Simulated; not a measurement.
# C2H6B2: one molecule under many settings

Aim: run C2H6B2 under a spread of inputs, and see what each costs and gives.

The runs use an electronic-structure code, Gaussian basis; the settings change from run to run.

## Step 1: The relaxed structure

The structure was relaxed beforehand with PBE0-D4 in a triple-zeta def2 set.

SMILES `B/C=C/B`, 10 atoms, charge 0, spin multiplicity 1.

Atoms are counted from 1 here; the program's logs count them from 0.

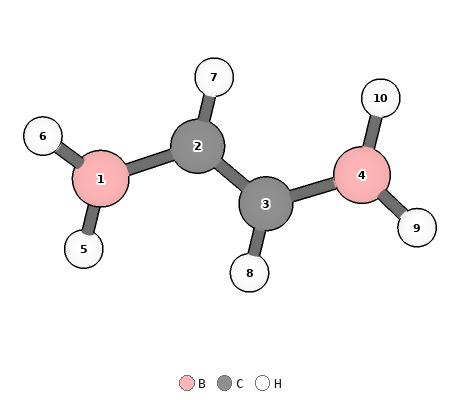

The geometry (boron pink, carbon grey, hydrogen white); atoms are numbered from 1 in the order of the file.

## Step 2: r2SCANh/def2-mTZVPP

Options: a point charge of 2.00 e beside it, D3(BJ) dispersion.

Input file in.yaml:

```yaml
crystal:
  periodic: [false, false, false]
  atoms:
    - {symbol: B, position_ang: [-1.162579, 1.566665, -0.248977]}
    - {symbol: C, position_ang: [0.069939, 0.678979, 0.030509]}
    - {symbol: C, position_ang: [0.059987, -0.644682, -0.246238]}
    - {symbol: B, position_ang: [1.146898, -1.589625, 0.311280]}
    - {symbol: H, position_ang: [-1.963601, 1.205745, -1.062168]}
    - {symbol: H, position_ang: [-1.346395, 2.586519, 0.348456]}
    - {symbol: H, position_ang: [0.939143, 1.067684, 0.562876]}
    - {symbol: H, position_ang: [-0.807909, -1.032725, -0.781232]}
    - {symbol: H, position_ang: [0.944122, -2.759984, 0.452980]}
    - {symbol: H, position_ang: [2.203495, -1.129677, 0.635511]}
basis:
  gaussian: {orbitals: def2-mTZVPP, point_charges: [{charge: 2.00, position_ang: [7.097, 0.453, -0.556]}]}
hamiltonian: {xc: {name: r2SCANh}, dispersion: d3bj}
output: {forces: true}
```

Started as:

```sh
dft run in.yaml --threads 2 --pin off --events-out ev --progress --plain --max-ram 4352MiB
```

The program printed (excerpt; [...] marks lines left out):

```text
Warning: the engine holds no damping parameters fitted to this dispersion correction and functional, so the run takes those fitted to r2scanh beside the three-body term, which d3bj leaves out (hamiltonian.dispersion, under Limitations)
Functional definition: r2SCANh
  name "r2SCANh"
  cite "Bursch, Neugebauer, Ehlert & Grimme, J. Chem. Phys. 156, 134105 (2022) doi:10.1063/5.0086040"
  cite "Furness, Kaplan, Ning, Perdew & Sun, J. Phys. Chem. Lett. 11, 8208 (2020) doi:10.1021/acs.jpclett.0c02405"
  cite "Furness, Kaplan, Ning, Perdew & Sun, J. Phys. Chem. Lett. 11, 9248 (2020) doi:10.1021/acs.jpclett.0c03077"
  parent r2scan
[...]
991 factors; integrals over basis functions are off by at most 1.3e-3 eV
[...]
mean field -3520.99000447 eV, -129.3939960515 hartree, gradient 7.8e-5 eV, S^2 0.000000; 0 other end points of the search recorded, 0 dependent functions left out
[...]
reference -3520.99001955 eV, -129.3939966056 hartree; 14, 14 occupied and 92, 92 virtual orbitals, 991 factors
Total energy: -3521.03777113 eV, -129.3957514440 hartree
Atom 0 at    -1.162579     1.566665    -0.248977 Å, force    -0.356588     0.241697    -0.015596 eV/Å
Atom 1 at     0.069939     0.678979     0.030509 Å, force     0.088436    -0.006540    -0.058575 eV/Å
Atom 2 at     0.059987    -0.644682    -0.246238 Å, force     0.222425    -0.205525     0.000605 eV/Å
Atom 3 at     1.146898    -1.589625     0.311280 Å, force    -0.458318    -0.135556    -0.064849 eV/Å
Atom 4 at    -1.963601     1.205745    -1.062168 Å, force     0.136456     0.026007     0.065766 eV/Å
Atom 5 at    -1.346395     2.586519     0.348456 Å, force     0.054467    -0.113617    -0.042035 eV/Å
Atom 6 at     0.939143     1.067684     0.562876 Å, force     0.022416     0.032801     0.045447 eV/Å
Atom 7 at    -0.807909    -1.032725    -0.781232 Å, force     0.037988    -0.018957     0.070128 eV/Å
Atom 8 at     0.944122    -2.759984     0.452980 Å, force     0.115717     0.119373    -0.014567 eV/Å
Atom 9 at     2.203495    -1.129677     0.635511 Å, force     0.194530     0.087478    -0.004613 eV/Å
Dipole moment:    -0.285034     0.039805    -0.040113 e Å
```

Wall time 3.1 s (2 threads of Arm Neoverse V1, shared host).

Largest force 0.482 eV/Å, dipole 1.40 D.

## Step 3: B2GP-PLYP/cc-pVTZ-DK

Set apart from the defaults: coordinates scaled by 1.25.

Input file in.yaml:

```yaml
crystal:
  periodic: [false, false, false]
  atoms:
    - {symbol: B, position_ang: [-1.453224, 1.958332, -0.311221]}
    - {symbol: C, position_ang: [0.087423, 0.848724, 0.038136]}
    - {symbol: C, position_ang: [0.074984, -0.805852, -0.307797]}
    - {symbol: B, position_ang: [1.433622, -1.987031, 0.389100]}
    - {symbol: H, position_ang: [-2.454501, 1.507181, -1.327710]}
    - {symbol: H, position_ang: [-1.682993, 3.233148, 0.435570]}
    - {symbol: H, position_ang: [1.173929, 1.334605, 0.703595]}
    - {symbol: H, position_ang: [-1.009886, -1.290906, -0.976539]}
    - {symbol: H, position_ang: [1.180152, -3.449980, 0.566225]}
    - {symbol: H, position_ang: [2.754369, -1.412096, 0.794389]}
basis:
  gaussian: {orbitals: cc-pVTZ-DK}
hamiltonian: {xc: {name: B2GP-PLYP}}
output: {forces: true}
```

Launched as before.

The program printed (excerpt; [...] marks lines left out):

```text
Functional definition: B2GP-PLYP
  name "B2GP-PLYP"
  cite "Karton, Tarnopolsky, Lamère, Schatz & Martin, J. Phys. Chem. A 112, 12868 (2008) doi:10.1021/jp801805p"
  cite "Becke, Phys. Rev. A 38, 3098 (1988) doi:10.1103/PhysRevA.38.3098"
  cite "Lee, Yang & Parr, Phys. Rev. B 37, 785 (1988) doi:10.1103/PhysRevB.37.785"
[...]
1168 factors; integrals over basis functions are off by at most 1.1e-3 eV
[...]
mean field -3504.97282335 eV, -128.8053755022 hartree, gradient 7.3e-6 eV, S^2 0.000000; 0 other end points of the search recorded, 0 dependent functions left out; unrestricted orbitals would lower it
4 core orbitals not correlated: weight in the atoms' cores, before any rotation towards them, 1.000 or more for the frozen orbitals, at most 0.000 for the correlated occupied ones
[...]
Relativity: scalar
Atom 0 at    -1.453224     1.958332    -0.311221 Å, force     0.279789    -0.538575     0.021545 eV/Å
Atom 1 at     0.087423     0.848724     0.038136 Å, force     0.030850    -2.977220    -0.076898 eV/Å
Atom 2 at     0.074984    -0.805852    -0.307797 Å, force    -0.444124     2.815779     0.864748 eV/Å
Atom 3 at     1.433622    -1.987031     0.389100 Å, force    -0.270277     0.542408    -0.038792 eV/Å
Atom 4 at    -2.454501     1.507181    -1.327710 Å, force     2.631657     1.076000     2.626837 eV/Å
Atom 5 at    -1.682993     3.233148     0.435570 Å, force     0.739597    -3.306073    -1.893549 eV/Å
Atom 6 at     1.173929     1.334605     0.703595 Å, force    -3.719958    -1.813450    -2.248909 eV/Å
Atom 7 at    -1.009886    -1.290906    -0.976539 Å, force     3.666392     1.791714     2.351877 eV/Å
Atom 8 at     1.180152    -3.449980     0.566225 Å, force     0.539441     3.803724    -0.551848 eV/Å
Atom 9 at     2.754369    -1.412096     0.794389 Å, force    -3.453368    -1.394307    -1.055010 eV/Å
Dipole moment:    -0.003332    -0.001513     0.006623 e Å
```

It took 12 s on 2 threads of Arm Neoverse V1, shared host; peak memory 0.61 GiB.

Largest force 4.710 eV/Å, dipole 0.04 D.

## Step 4: wB97X-V/x2c-TZVPPall

Set apart from the defaults: charge +1, multiplicity 2.

Input file in.yaml:

```yaml
crystal:
  periodic: [false, false, false]
  atoms:
    - {symbol: B, position_ang: [-1.162579, 1.566665, -0.248977]}
    - {symbol: C, position_ang: [0.069939, 0.678979, 0.030509]}
    - {symbol: C, position_ang: [0.059987, -0.644682, -0.246238]}
    - {symbol: B, position_ang: [1.146898, -1.589625, 0.311280]}
    - {symbol: H, position_ang: [-1.963601, 1.205745, -1.062168]}
    - {symbol: H, position_ang: [-1.346395, 2.586519, 0.348456]}
    - {symbol: H, position_ang: [0.939143, 1.067684, 0.562876]}
    - {symbol: H, position_ang: [-0.807909, -1.032725, -0.781232]}
    - {symbol: H, position_ang: [0.944122, -2.759984, 0.452980]}
    - {symbol: H, position_ang: [2.203495, -1.129677, 0.635511]}
basis:
  gaussian: {orbitals: x2c-TZVPPall}
total_charge: 1
magnetization: {spin_polarized: true, initial_magnetization: 1}
hamiltonian: {xc: {name: wB97X-V}}
output: {forces: true}
```

The command is unchanged.

The program printed (excerpt; [...] marks lines left out):

```text
Functional definition: wB97X-V
  name "wB97X-V"
  cite "Mardirossian & Head-Gordon, Phys. Chem. Chem. Phys. 16, 9904 (2014) doi:10.1039/C3CP54374A"
  cite "Becke, J. Chem. Phys. 107, 8554 (1997) doi:10.1063/1.475007"
  cite "Vydrov & Van Voorhis, J. Chem. Phys. 133, 244103 (2010) doi:10.1063/1.3521275"
[...]
      + integral(e_c_pw_opposite_spin*poly(b97_u_opposite, cos0, cos1)) + vv10(b, c)
1054 factors; their error is unknown
296 factors; integrals over basis functions are off by at most 1.2e-5 eV
[...]
mean field -3513.23903641 eV, -129.1091532292 hartree, gradient 2.4e-5 eV, S^2 0.757926; 4 other end points of the search recorded, 0 dependent functions left out
[...]
reference -3513.23903420 eV, -129.1091531481 hartree; 14, 13 occupied and 194, 195 virtual orbitals, 1054 factors
Total energy: -3513.23903420 eV, -129.1091531481 hartree
Relativity: scalar
Atom 0 at    -1.162579     1.566665    -0.248977 Å, force    -1.333175     1.321874     0.147824 eV/Å
Atom 1 at     0.069939     0.678979     0.030509 Å, force     0.135409     2.087670     1.169225 eV/Å
Atom 2 at     0.059987    -0.644682    -0.246238 Å, force    -0.661464    -2.299604    -0.149119 eV/Å
Atom 3 at     1.146898    -1.589625     0.311280 Å, force     0.867230    -1.497218     0.723655 eV/Å
Atom 4 at    -1.963601     1.205745    -1.062168 Å, force     0.332497     0.064602    -0.217689 eV/Å
Atom 5 at    -1.346395     2.586519     0.348456 Å, force    -0.029092    -0.315890     0.100597 eV/Å
Atom 6 at     0.939143     1.067684     0.562876 Å, force     0.428153     0.333911    -0.725893 eV/Å
Atom 7 at    -0.807909    -1.032725    -0.781232 Å, force     0.381759    -0.016829    -0.823892 eV/Å
Atom 8 at     0.944122    -2.759984     0.452980 Å, force    -0.112931     0.259888     0.174575 eV/Å
Atom 9 at     2.203495    -1.129677     0.635511 Å, force    -0.008387     0.061596    -0.399284 eV/Å
Dipole moment:     0.018618     0.006031    -0.033901 e Å
```

It took 43 s on 2 threads of Arm Neoverse V1, shared host; peak memory 0.8 GiB.

Largest force 2.397 eV/Å, ⟨S²⟩ 0.758.

## Step 5: PBE-QIDH/6-31G

This run has atoms shaken by 0.03 Å.

Input file in.yaml:

```yaml
crystal:
  periodic: [false, false, false]
  atoms:
    - {symbol: B, position_ang: [-1.107407, 1.549126, -0.205946]}
    - {symbol: C, position_ang: [0.088423, 0.675001, 0.014100]}
    - {symbol: C, position_ang: [0.045274, -0.632246, -0.275321]}
    - {symbol: B, position_ang: [1.143822, -1.563697, 0.365802]}
    - {symbol: H, position_ang: [-1.990409, 1.192780, -1.027019]}
    - {symbol: H, position_ang: [-1.331271, 2.558515, 0.335704]}
    - {symbol: H, position_ang: [0.952427, 1.055550, 0.513740]}
    - {symbol: H, position_ang: [-0.839783, -1.030841, -0.849309]}
    - {symbol: H, position_ang: [0.925286, -2.809967, 0.431368]}
    - {symbol: H, position_ang: [2.270191, -1.078466, 0.637753]}
basis:
  gaussian: {orbitals: 6-31G}
hamiltonian: {xc: {name: PBE-QIDH}}
```

Launched as before.

The program printed (excerpt; [...] marks lines left out):

```text
Functional definition: PBE-QIDH
  name "PBE-QIDH"
  cite "Brémond, Sancho-García, Pérez-Jiménez & Adamo, J. Chem. Phys. 141, 031101 (2014) doi:10.1063/1.4890314"
  cite "Perdew, Burke & Ernzerhof, Phys. Rev. Lett. 77, 3865 (1996) doi:10.1103/PhysRevLett.77.3865"
[...]
698 factors; integrals over basis functions are off by at most 2.7e-4 eV
[...]
mean field -3510.31848858 eV, -129.0018250758 hartree, gradient 4.5e-6 eV, S^2 0.000000; 0 other end points of the search recorded, 0 dependent functions left out
4 core orbitals not correlated: weight in the atoms' cores, before any rotation towards them, 1.000 or more for the frozen orbitals, at most 0.000 for the correlated occupied ones
reference -3510.31849739 eV, -129.0018253997 hartree; 10, 10 occupied and 34, 34 virtual orbitals, 698 factors
second order -8.61934347 eV of doubles, -0.00000000 eV of singles
Total energy: -3513.19161188 eV, -129.1074104098 hartree
```

Wall time 1 s (2 threads of Arm Neoverse V1, shared host).

## Step 6: r2SCAN/aug-cc-pVTZ

This run has unrestricted orbitals, the search for lower states set to off.

Input file in.yaml:

```yaml
crystal:
  periodic: [false, false, false]
  atoms:
    - {symbol: B, position_ang: [-1.162579, 1.566665, -0.248977]}
    - {symbol: C, position_ang: [0.069939, 0.678979, 0.030509]}
    - {symbol: C, position_ang: [0.059987, -0.644682, -0.246238]}
    - {symbol: B, position_ang: [1.146898, -1.589625, 0.311280]}
    - {symbol: H, position_ang: [-1.963601, 1.205745, -1.062168]}
    - {symbol: H, position_ang: [-1.346395, 2.586519, 0.348456]}
    - {symbol: H, position_ang: [0.939143, 1.067684, 0.562876]}
    - {symbol: H, position_ang: [-0.807909, -1.032725, -0.781232]}
    - {symbol: H, position_ang: [0.944122, -2.759984, 0.452980]}
    - {symbol: H, position_ang: [2.203495, -1.129677, 0.635511]}
basis:
  gaussian: {orbitals: aug-cc-pVTZ}
magnetization: {spin_polarized: true, initial_magnetization: 0}
hamiltonian: {xc: {name: r2SCAN}}
scf: {lower_state_search: off}
output: {forces: true}
```

Launched as before.

The program printed (excerpt; [...] marks lines left out):

```text
Functional definition: r2SCAN
  name "r2SCAN"
  cite "Furness, Kaplan, Ning, Perdew & Sun, J. Phys. Chem. Lett. 11, 8208 (2020) doi:10.1021/acs.jpclett.0c02405"
  cite "Furness, Kaplan, Ning, Perdew & Sun, J. Phys. Chem. Lett. 11, 9248 (2020) doi:10.1021/acs.jpclett.0c03077"
  parent r2scan
[...]
1248 factors; their error is unknown
[...]
mean field -3521.13750557 eV, -129.3994166172 hartree, gradient 2.9e-6 eV, S^2 0.000000; 0 other end points of the search recorded, 0 dependent functions left out
[...]
reference -3521.13753117 eV, -129.3994175577 hartree; 14, 14 occupied and 308, 308 virtual orbitals, 1248 factors
Total energy: -3521.13753117 eV, -129.3994175577 hartree
Atom 0 at    -1.162579     1.566665    -0.248977 Å, force    -0.041911     0.052767     0.005279 eV/Å
Atom 1 at     0.069939     0.678979     0.030509 Å, force    -0.058353     0.245189     0.014946 eV/Å
Atom 2 at     0.059987    -0.644682    -0.246238 Å, force     0.062362    -0.244005    -0.024024 eV/Å
Atom 3 at     1.146898    -1.589625     0.311280 Å, force     0.027263    -0.058581     0.022259 eV/Å
Atom 4 at    -1.963601     1.205745    -1.062168 Å, force     0.037204     0.012939     0.022374 eV/Å
Atom 5 at    -1.346395     2.586519     0.348456 Å, force     0.000799    -0.039826    -0.012395 eV/Å
Atom 6 at     0.939143     1.067684     0.562876 Å, force     0.008113    -0.006640    -0.004031 eV/Å
Atom 7 at    -0.807909    -1.032725    -0.781232 Å, force    -0.002537     0.008726    -0.006237 eV/Å
Atom 8 at     0.944122    -2.759984     0.452980 Å, force     0.003563     0.042060     0.004331 eV/Å
Atom 9 at     2.203495    -1.129677     0.635511 Å, force    -0.036504    -0.012629    -0.022502 eV/Å
Dipole moment:     0.013423     0.004761    -0.025174 e Å
Checks for a lower state left out: stability, starts, cluster_reference, orbital_swaps, neighbouring_geometries, increment
```

It took 12 s on 2 threads of Arm Neoverse V1, shared host; peak memory 0.5 GiB.

Largest force 0.253 eV/Å, dipole 0.14 D, ⟨S²⟩ 0.000.

[end of part 1 of 2]
